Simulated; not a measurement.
# PbI₂: infrared lines

PbI₂, trigonal, space group P3̄m1 (No. 164), a = 4.790 Å and c = 8.763 Å. The modes were computed with RPBE by linear response (a plane-wave cutoff of 420 eV and 6 × 6 × 4 k-points), at the computed lattice constants. Each line is drawn with a width of 4 cm⁻¹, chosen for the plot; the lines are those of transverse modes, and the longitudinal ones of polar modes lie higher.

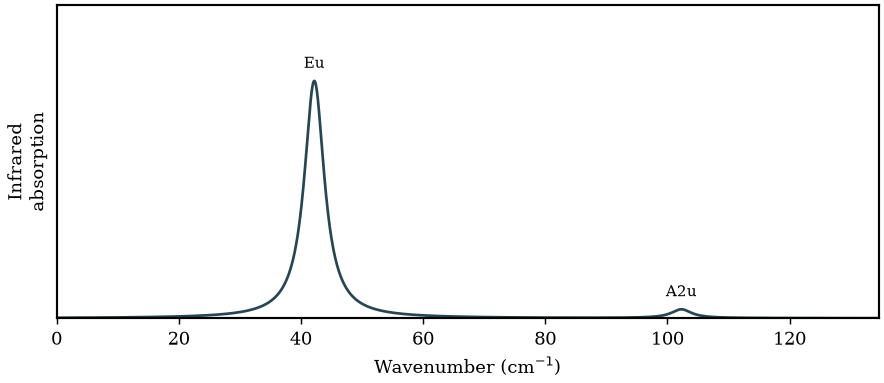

## Read from the plot

1. At which wavenumber is the strongest infrared line?
2. How many lines does the infrared spectrum show, counting those above 3 % of the strongest?

## Answers

1. 42.2 cm⁻¹.
2. Two, although there are 6 optical modes at the zone centre.

| frequency (cm⁻¹) | modes | symmetry | infrared (strongest = 100) |
| --- | --- | --- | --- |
| 42.2 | 2 | Eu | 100 |
| 64.9 | 2 | Eg | 0 |
| 78.9 | 1 | A1g | 0 |
| 102.3 | 1 | A2u | 3.7 |

Its layers are held together partly by dispersion forces, which RPBE leaves out, so spacings and soft modes between them are uncertain.

Cost of the run (DFPT phonons, RPBE, PbI2, 3 atoms, k-mesh 6×6×4, cutoff 420 eV): 37 s of wall time on 4 threads of Intel Xeon 6975P-C (Granite Rapids), shared host.
